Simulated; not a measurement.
**AlGeNH (quartet): inputs that go wrong at a displaced geometry (v1)**

2 inputs are run for AlGeNH (quartet) as typed; the log has to tell whether the result can be used and what must change.

The runs use an electronic-structure code, Gaussian basis; the settings change from run to run.

32 further runs of the same task are left out: 16 that didn't finish, 16 set aside as unsound or not needed. Runs told in other sessions of the task aren't counted.

### Step 1. What is computed

The geometry is a PBE0/def2-TZVP stationary point (not a proven minimum) with its atoms shifted at random (size 0.040 Å). No spin-orbit coupling is included. The filled d shell of Ge may be among the frozen orbitals whatever the setting's name suggests.

4 atoms, charge 0, spin multiplicity 4.

Atoms are counted from 1 here; the program's logs count them from 0.

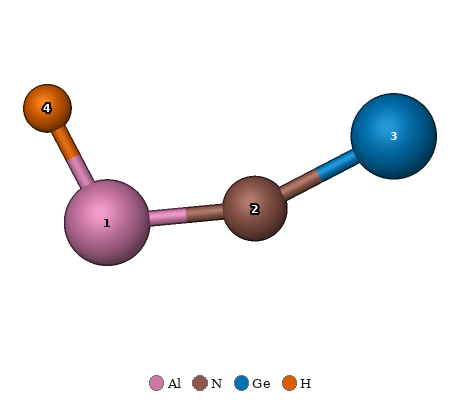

The structure; aluminium pink, nitrogen brown, germanium blue, hydrogen orange; atoms are numbered from 1 in the order of the file.

### Step 2. Try 1

File in.yaml:

```yaml
crystal:
  periodic: [false, false, false]
  atoms:
    - {symbol: Al, position_ang: [-0.029274, -0.055059, 2.550847]}
    - {symbol: N, position_ang: [-0.030107, -0.357164, 0.751657]}
    - {symbol: Ge, position_ang: [0.017857, 0.068582, -1.132629]}
    - {symbol: H, position_ang: [-0.084920, 1.494573, 2.897170]}
basis:
  gaussian: {orbitals: cc-pVDZ}
magnetization: {spin_polarized: false, initial_magnetization: 3}
hamiltonian: {xc: pbe}
correlation: {method: fic_mrcisd_q, electrons: outside_noble_gas, active_space: {window: {electrons: 5, orbitals: 5}}}
```

Launch:

```console
$ dft run in.yaml --threads 1 --pin off --events-out ev --progress --plain --max-ram 2393MiB
```

The program printed:

```text
Error: invalid value for `correlation.active_space`: it starts from restricted Hartree–Fock orbitals; set hamiltonian.xc: hf without magnetization.spin_polarized
```

Wall time 0.03 s (1 thread of Intel Xeon at 2.80GHz, shared host).

**Diagnosis.** The run was refused. An active space is asked on a functional's orbitals. Fix: start from Hartree-Fock.

### Step 3. Try 2

File in.yaml:

```yaml
crystal:
  periodic: [false, false, false]
  atoms:
    - {symbol: Al, position_ang: [0.019893, -0.057164, 0.801657]}
    - {symbol: N, position_ang: [-0.030107, -0.357164, 0.751657]}
    - {symbol: Ge, position_ang: [0.017857, 0.068582, -1.132629]}
    - {symbol: H, position_ang: [-0.084920, 1.494573, 2.897170]}
basis:
  gaussian: {orbitals: "6-31G*"}
magnetization: {spin_polarized: true, initial_magnetization: 3}
correlation: {method: ccsd_t, electrons: outside_noble_gas}
```

Launched as before.

The program printed:

```text
Functional definition: HF
  name "HF"
  cite "Fock, Z. Phys. 61, 126 (1930) doi:10.1007/BF01340294"
  parent pbe
  exchange = exact_x
  correlation = 0
652 factors; integrals over basis functions are off by at most 4.3e-4 eV
mean field evaluation 1: about -63522.9967 eV, gradient 4.1e1 eV
mean field evaluation 2: about -63523.4578 eV, gradient 4.1e1 eV
mean field evaluation 4: about -63529.8168 eV, gradient 4.9e0 eV
mean field evaluation 8: about -63530.0551 eV, gradient 4.9e-1 eV
mean field evaluation 16: about -63530.0801 eV, gradient 1.5e-6 eV
mean field evaluation 32: about -63528.7047 eV, gradient 6.7e0 eV
mean field evaluation 64: about -63527.8138 eV, gradient 5.3e-2 eV
mean field evaluation 96: about -63527.6859 eV, gradient 2.1e0 eV
mean field evaluation 128: about -63526.8215 eV, gradient 5.4e-1 eV
mean field evaluation 160: about -63526.2307 eV, gradient 3.0e0 eV
a density is far from that of the atoms, so the factors are made again for it
730 factors; integrals over basis functions are off by at most 1.6e-4 eV
mean field evaluation 192: about -63530.0554 eV, gradient 4.9e-1 eV
mean field evaluation 224: about -63527.6925 eV, gradient 6.9e0 eV
mean field evaluation 256: about -63527.8146 eV, gradient 1.6e-2 eV
mean field evaluation 288: about -63527.5303 eV, gradient 3.5e-1 eV
mean field evaluation 320: about -63526.8305 eV, gradient 3.1e-2 eV
mean field evaluation 352: about -63529.3977 eV, gradient 3.5e0 eV
mean field evaluation 384: about -63527.8148 eV, gradient 1.7e-2 eV
mean field -63530.08037252 eV, -2334.6873914549 hartree, gradient 3.4e-6 eV, S^2 3.783224; 8 other end points of the search recorded, 0 dependent functions left out
determinant -63530.08037252 eV, -2334.6873914549 hartree, with singles and doubles -63536.45723220 eV, -2334.9217367258 hartree
determinant -63527.81486128 eV, -2334.6041354525 hartree, with singles and doubles -63534.02897983 eV, -2334.8325000970 hartree
determinant -63527.54014146 eV, -2334.5940396854 hartree, with singles and doubles -63533.80491870 eV, -2334.8242660027 hartree
determinant -63526.83050519 eV, -2334.5679610334 hartree, with singles and doubles -63533.17513456 eV, -2334.8011218624 hartree
20 core orbitals not correlated, not the lowest: weight in the atoms' cores, before any rotation towards them, 0.729 or more for the frozen orbitals, at most 0.234 for the correlated occupied ones
reference -63530.08037252 eV, -2334.6873914549 hartree; 8, 5 occupied and 43, 46 virtual orbitals, 730 factors
second order -5.57805591 eV of doubles, -0.00000000 eV of singles
cycle   1  -6.37159425 eV  change   -1.5e-1 eV  update   1.7e-2
cycle   2  -6.38042614 eV  change   -8.8e-3 eV  update   5.4e-3
cycle   3  -6.38200715 eV  change   -1.6e-3 eV  update   2.5e-3
cycle   4  -6.38319503 eV  change   -1.2e-3 eV  update   1.1e-3
cycle   5  -6.38355436 eV  change   -3.6e-4 eV  update   5.7e-4
cycle   6  -6.38387399 eV  change   -3.2e-4 eV  update   2.9e-4
cycle   7  -6.38391364 eV  change   -4.0e-5 eV  update   1.3e-4
cycle   8  -6.38390729 eV  change    6.4e-6 eV  update   6.1e-5
cycle   9  -6.38389650 eV  change    1.1e-5 eV  update   2.8e-5
cycle  10  -6.38389716 eV  change   -6.7e-7 eV  update   1.2e-5
perturbative correction -0.22426760 eV, -0.0082416823 hartree
Total energy: -63536.68853728 eV, -2334.9302370308 hartree
```

Run time: 18 s. Hardware: 1 thread of Intel Xeon at 2.80GHz, shared host.

What is wrong: The run converged, which proves nothing about the input. One atom lies on top of another. The shortest distance is 0.31 Å, against 1.59 Å in the geometry of step 1. Its energy belongs to another geometry. Cure: restore its position.

### Step 4. How the runs ended

```tsv
try	level	ended	cause	time
1	MRCISD+Q(5,5)/cc-pVDZ	refused	an active space is asked on a functional's orbitals	0.03 s
2	CCSD(T) on UHF/6-31G*	converged	one atom lies on top of another	18 s
```

1 refused, 1 converged. The input that converges on a wrong geometry or spin is the dangerous one: no error points at it, so geometry and ⟨S²⟩ have to be checked.
